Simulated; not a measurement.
**Single-point calculation of WS$_{2}$**

The run: single-point calculation of WS$_{2}$ (9 atoms in the cell). Method and program: DFT LDA+D3(BJ), scalar-relativistic, plane waves, PAW, PAW set soft_1, no spin polarisation.

The structure derives from an entry of the Crystallography Open Database.

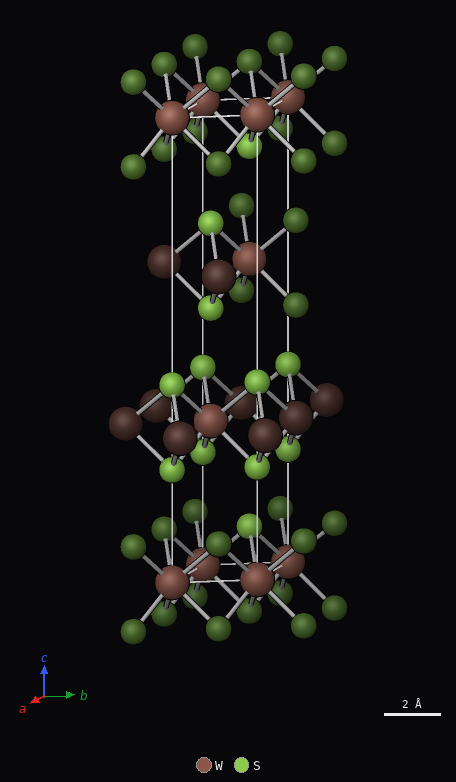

*The structure as given in the input (ball-and-stick view of the cell of the calculation, set on other vectors, seen slightly off an axis; neighbours outside the cell are drawn fainter).*

**Key numbers**

- outcome: converged
- space group (tolerance 0.01 Å): R3m (160)
- electrons treated: 78
- free energy: −35621.7539 eV
- Fermi energy: 14.059 eV
- gap on the k-point mesh: 0.55 eV
- pressure: −0.02 GPa
- largest force (length of the vector): 0.001 eV/Å
- hardware: 2 threads of Arm Neoverse N1, 98 GiB of memory available, shared host
- wall time: 27 s (CPU time 53 s)
- peak memory: 0.47 GiB

**Remarks**

Notes on the run: the PAW datasets were made with another functional; the dispersion correction has no parameters fitted for this combination and takes those fitted for PBE. Spin–orbit coupling is left out, which matters for W.

**Input file**
```yaml
crystal:
  lattice:
    - [-1.549771634, -2.6842832102, 0.0]
    - [1.549771634, -2.6842832102, 0.0]
    - [0.0, 1.0e-10, 17.1248033019]
  atoms:
    - { symbol: W, position: [1.0, 1.0, 0.9993863465] }
    - { symbol: W, position: [0.3333333333, 0.3333333333, 0.3327196798] }
    - { symbol: W, position: [0.6666666667, 0.6666666667, 0.6660530132] }
    - { symbol: S, position: [1.0, 1.0, 0.7571695627] }
    - { symbol: S, position: [0.3333333333, 0.3333333333, 0.090502896] }
    - { symbol: S, position: [0.6666666667, 0.6666666667, 0.4238362294] }
    - { symbol: S, position: [1.0, 1.0, 0.5747440908] }
    - { symbol: S, position: [0.3333333333, 0.3333333333, 0.9080774241] }
    - { symbol: S, position: [0.6666666667, 0.6666666667, 0.2414107575] }
basis:
  ecutwfc: 420
kpoints:
  mp_grid: { grid: [12, 12, 2] }
hamiltonian:
  xc: lda
  pseudopotentials: { kind: paw, paw: { folder: soft_1 } }
  dispersion: d3bj
scf:
  occupations: { method: gaussian, width: 0.05 }
output:
  forces: true
  stress: true
  eigenvalues: true
  write_density: true
  write_potential: true
  elf: true
  volumetric_format: npy
```

Launched with:
```bash
dft run input.yaml --threads 2 --pin off --max-ram 4096MiB --backend cpu --events-out ev --progress --plain --runs-dir out
```

**The program's output**
```
Warning: [file] the record states the generating functional pbe (its physics header spells it `PBE`), which answers neither for hamiltonian.xc's functional nor for the lda family's — results may be inconsistent (PPs are generated against a specific XC)
Warning: [file] the record states the generating functional pbe (its physics header spells it `PBE`), which answers neither for hamiltonian.xc's functional nor for the lda family's — results may be inconsistent (PPs are generated against a specific XC)
Warning: the engine holds no damping parameters fitted to this dispersion correction and functional, so the run takes those fitted to pbe (hamiltonian.dispersion, under Limitations)
Engine: dft, aarch64-unknown-linux-gnu
Pseudopotentials: kind: paw
Pseudopotential: W, paw, valence charge 14, recommended cutoff 420 eV (normal), [file]
Pseudopotential: S, paw, valence charge 6, recommended cutoff 420 eV (normal), [file]
Functional definition: SPW92
  exchange = slater_x
  correlation = pw_c
Crystal: 9 atoms, lattice volume = 142.479 Å³
Basis set: ecut = 420 eV, 2781 PW (Γ)
Bands: 48, of which v1, the nominal top of the filled ones, is band 39 counted from 1 (38 counted from 0)
Symmetry: 18 space group operations
Space group: R3m (ITA 160), of the structure as read, at distance tolerance 5.2e-5 Å
k-points: 38 of 288 (time reversal used)
Non-local potential: W, projectors of the file, l = 0: 3, l = 1: 2, l = 2: 2, l = 3: 1
Non-local potential: S, projectors of the file, l = 0: 2, l = 1: 2, l = 2: 1
PAW form: soft (Blöchl's): semilocal exchange-correlation on the pseudo side does not see the compensation charge
PAW frozen core: W, regenerated for the run's functional, and the local potential with it (the file was generated under x = pbe(κ = 0.804, μ = 0.2195149727645171), c = pbe(β = 0.06672455060314922))
PAW frozen core: S, regenerated for the run's functional, and the local potential with it (the file was generated under x = pbe(κ = 0.804, μ = 0.2195149727645171), c = pbe(β = 0.06672455060314922))
PAW one-centre angular grid: W, 590 points (default); XC on 64 Gauss nodes
PAW one-centre angular grid: S, 110 points (default); XC on 64 Gauss nodes
Initial density: superposition of atomic densities (chi_scale 0.1, normalization cell, long waves kept (reshape's long-wave potential 0.02 eV rms))
Initial wavefunctions: pseudopotential atomic-orbital guess
Functional: x = slater, c = lda
SCF iter   1: F=—  HF=-35623.408069 eV  |F-HF|=—  |Δ(HF+E_count)|=         —  Δρ=4.33e-2  dr2=5.76e0  ethr=3.10e-3  ⟨swp⟩=8.8  Hψ=9272  notcnv=0
preconditioner: auto → Resta (q_TF=auto, 2.468 Å⁻¹)  ε∞=7.8  [insulator: Δε(μ)=0.468 eV  Ē_g=8.768 eV  σ=0.050 eV  W_gap=1.00  n_scr=42 (ndim 8)  ℏωp=22.9 eV  f_vac=0.000  D(μ)=0.00/eV (n_scr^D=0)  ε∞_Penn≈7.8]
SCF iter   2: F=—  HF=-35622.208713 eV  |F-HF|=—  |Δ(HF+E_count)|=    1.20e0  Δρ=2.47e-2  dr2=1.49e0  ethr=3.10e-3  ⟨swp⟩=3.0  Hψ=3068  notcnv=0  defer=101
SCF iter   3: F=—  HF=-35621.774326 eV  |F-HF|=—  |Δ(HF+E_count)|=   4.34e-1  Δρ=6.12e-3  dr2=1.19e-1  ethr=1.91e-3  ⟨swp⟩=2.8  Hψ=3024  notcnv=0  defer=101
SCF iter   4: F=—  HF=-35621.755339 eV  |F-HF|=—  |Δ(HF+E_count)|=   1.90e-2  Δρ=2.41e-3  dr2=8.12e-3  ethr=1.53e-4  ⟨swp⟩=2.7  Hψ=2807  notcnv=0  defer=101
SCF iter   5: F=—  HF=-35621.754064 eV  |F-HF|=—  |Δ(HF+E_count)|=   1.28e-3  Δρ=5.84e-4  dr2=1.66e-3  ethr=1.04e-5  ⟨swp⟩=2.0  Hψ=2745  notcnv=0  defer=101
SCF iter   6: F=—  HF=-35621.753892 eV  |F-HF|=—  |Δ(HF+E_count)|=   1.72e-4  Δρ=1.92e-4  dr2=1.35e-4  ethr=2.13e-6  ⟨swp⟩=2.0  Hψ=2465  notcnv=0  defer=101
SCF iter   7: F=—  HF=-35621.753883 eV  |F-HF|=—  |Δ(HF+E_count)|=   9.45e-6  Δρ=4.35e-5  dr2=6.38e-6  ethr=1.73e-7  ⟨swp⟩=2.0  Hψ=2384  notcnv=0  defer=101
SCF iter   8: F=—  HF=-35621.753926 eV  |F-HF|=—  |Δ(HF+E_count)|=   4.35e-5  Δρ=6.84e-6  dr2=1.08e-7  ethr=8.17e-9  ⟨swp⟩=2.0  Hψ=2564  notcnv=0  defer=101
SCF iter   9: F=-35621.753926 eV  HF=-35621.753926 eV  |F-HF|=7.06e-10  |Δ(HF+E_count)|=   2.11e-9  Δρ=9.55e-7  dr2=1.37e-9  ethr=1.28e-10  ⟨swp⟩=18.2  Hψ=14308  notcnv=0
SCF 1 converged in 9 iterations: F = -35621.753926 eV  dr2 = 1.37e-9
  greatest PAW one-centre occupation: 0.999 electrons in one spin orbital (limit 2), on the W atom at site 2 (counted from 0), in its partial waves of l = 0
```

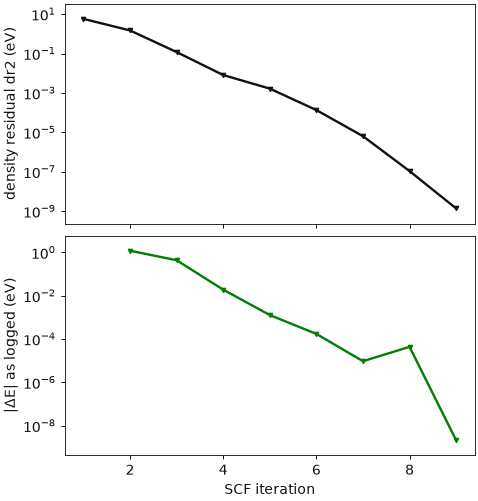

*Convergence of the self-consistent field: density residual dr2 and size of the energy change against the SCF iteration.*

The residual falls at every step.

```
SCF converged after 9 iterations
Free energy (F): -35621.753926 eV
Harris-Foulkes:  -35621.753926 eV  (|F-HF|=7.06e-10)
Internal energy: -35621.753926 eV  (E = F + TS)
E sigma→0 (E₀):  -35621.753926 eV
Fermi energy:    14.059066 eV
--- Per-component energies (eV) ---
  E_band       = -433.103612
  E_kinetic    = 1923.231780
  E_local      = -4253.097150  (includes V_loc(G=0)·N_el)
  E_nonlocal   = 156.617000
  E_hartree    = 1754.237878
  E_xc         = -1335.715787
  E_vxc        = -1203.744675  (∫ρ·V_xc dr)
  E_paw        = -28435.833357  (= ΣΔE_a)
  E_vpaw       = -564.587780  (= ΣTr[D̂ρ^β])
  E_aug_tail   = 0.000447  (compensation charges beyond the density's cutoff)
  E_ewald      = -5428.616678
  E_disp       = -4.346994  (pairwise vdW)
  E_core_change = 1.768934  (= ΣΔE_core)
  E_smearing   = -0.000000  (= −TS)
  E_closure    = 0.000000  (closes the sum)
  Σ components = -35621.753926   (vs F -35621.753926, Δ=0.00e0)
--- Forces (eV/Å), atoms counted from 1 ---
  atom   1  W     -0.00000000     0.00000000     0.00012450
  atom   2  W     -0.00000000     0.00000000     0.00012450
  atom   3  W      0.00000000     0.00000000     0.00012450
  atom   4  S     -0.00000000     0.00000000     0.00041743
  atom   5  S     -0.00000000     0.00000000     0.00041743
  atom   6  S      0.00000000     0.00000000     0.00041743
  atom   7  S      0.00000000    -0.00000000    -0.00054728
  atom   8  S     -0.00000000    -0.00000000    -0.00054728
  atom   9  S     -0.00000000    -0.00000000    -0.00054728
  max |Σ_I F_I| component: 1.60e-5 eV/Å
--- Stress (GPa, compression-positive) ---
       -0.013087       0.000000       0.000000
       -0.000000      -0.013087      -0.000000
        0.000000      -0.000000      -0.023429
  P = ⅓ Tr σ = -0.0165 GPa (-0.165 kbar)
--- Band table (eV; the first three rows and the last of 38) ---
  k-point 0: bands = ["-61.0293", "-61.0293", "-61.0293", "-25.3600", "-25.3600", "-25.3598", "-25.1032", "-25.1032", "-25.1032", "-25.1032", "-25.1032", "-25.1032", "-2.6816", "-2.3241", "-2.3241", "-0.8700", "-0.8700", "-0.1412", "5.0601", "6.3027", "6.3027", "9.7484", "9.7484", "9.8462", "9.8462", "9.8462", "9.8462", "9.8806", "9.8806", "11.1387", "11.1387", "11.2103", "11.2103", "11.2103", "11.2103", "11.9083", "12.6643", "13.6588", "13.6588", "15.6534", "15.6534", "15.7369", "15.7369", "15.7369", "15.7369", "16.0016", "16.0016", "16.0016"]
  k-point 1: bands = ["-61.0293", "-61.0293", "-61.0293", "-25.3600", "-25.3598", "-25.3598", "-25.1032", "-25.1032", "-25.1032", "-25.1032", "-25.1032", "-25.1032", "-2.5839", "-2.5839", "-2.1166", "-1.1826", "-0.3742", "-0.3742", "5.4292", "5.4292", "6.9514", "8.9755", "9.8353", "9.8353", "9.8689", "9.8689", "9.8689", "9.8689", "11.0192", "11.0192", "11.1626", "11.1626", "11.1626", "11.1626", "11.2341", "11.2341", "13.2217", "13.2217", "13.7900", "15.6850", "15.6850", "15.6850", "15.6850", "15.7466", "15.7466", "15.9653", "15.9653", "16.1128"]
  k-point 2: bands = ["-61.0276", "-61.0276", "-61.0276", "-25.3542", "-25.3542", "-25.3541", "-25.1343", "-25.1343", "-25.1343", "-25.1103", "-25.1103", "-25.1103", "-2.5530", "-2.1978", "-2.1976", "-0.8111", "-0.8105", "-0.1082", "5.2126", "6.4306", "6.4311", "9.5058", "9.5248", "9.5612", "9.5678", "9.5685", "9.9594", "9.9835", "10.0101", "10.7424", "10.9361", "10.9774", "11.0428", "11.1828", "11.2654", "11.9361", "12.6696", "13.3450", "13.3632", "15.6100", "15.6253", "15.7198", "15.7387", "15.7670", "15.8060", "15.8276", "15.8323", "15.9488"]
  k-point 37: bands = ["-61.0012", "-61.0012", "-61.0012", "-25.4387", "-25.4387", "-25.4387", "-25.3943", "-25.3943", "-25.3943", "-25.2632", "-25.2632", "-25.2632", "0.4085", "0.4085", "0.4085", "0.4257", "0.4257", "0.4257", "6.4924", "6.4924", "6.4924", "7.0012", "7.0012", "7.0012", "7.7869", "7.7869", "7.7869", "8.6610", "8.6610", "8.6610", "9.3000", "9.3000", "9.3000", "10.3612", "10.3612", "10.3612", "12.7579", "12.7579", "12.7579", "14.8327", "14.8327", "14.8327", "15.7515", "15.7515", "15.7515", "17.1141", "17.1141", "17.1141"]
```

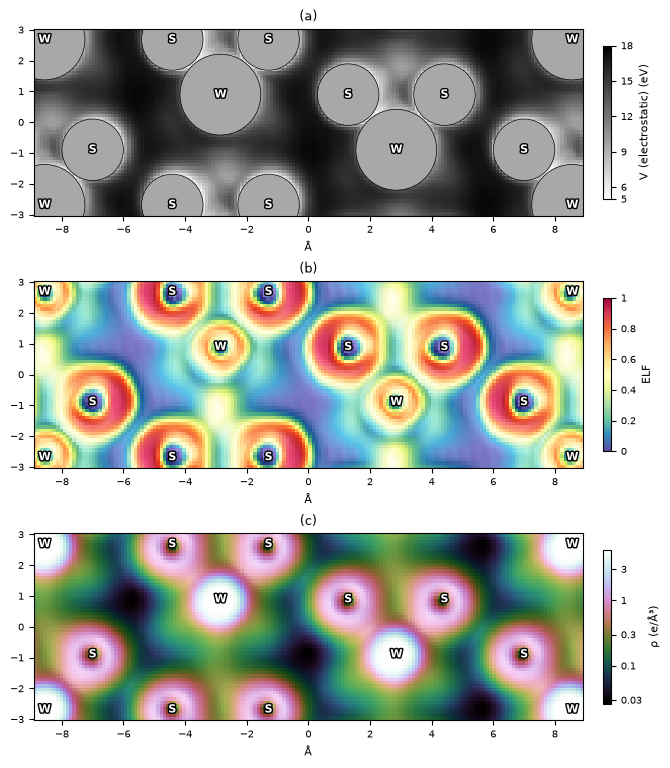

*(a) electrostatic potential (local pseudopotential plus Hartree) felt by an electron; (b) electron localisation function; (c) valence pseudo-density on the (110) plane of the conventional cell. Grey discs, where drawn, cover atomic cores.*

The section cuts through W and S sites. W–S (2.37 Å): ρ at the midpoint is about 0.67 e/Å³; the ELF is about 0.45 at the midpoint. Away from the nuclei the density in this plane falls to 0.03 e/Å³ at its lowest. The ELF has a maximum of about 0.55 in the space between the atoms. The strong features right at W lie inside the PAW spheres (semicore, d or f shells) and say nothing about bonding. Outside the cores the potential energy rises away from the atoms and is highest about 2.2 Å from the nearest atoms; outside the discs it spans about 12 eV, and its zero is arbitrary. Core electrons are frozen (PAW), so the fields are smoothed inside the atomic spheres.

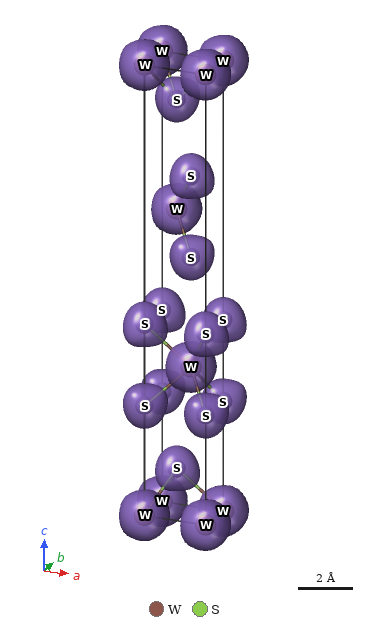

*Isosurface of the valence pseudo-density at 0.8 e/Å³ (purple), seen slightly off an axis. Sticks mark near contacts. The outline is the cell set on symmetry axes.*

At this value the density breaks into separate islands; it holds about 55 % of the electrons treated as valence (semicore included). It is pinched off along the W–S (2.37 Å) contacts. On the grid the lowest density along these lines, outside the cores, is 0.67 e/Å³ (W–S, 2.37 Å).
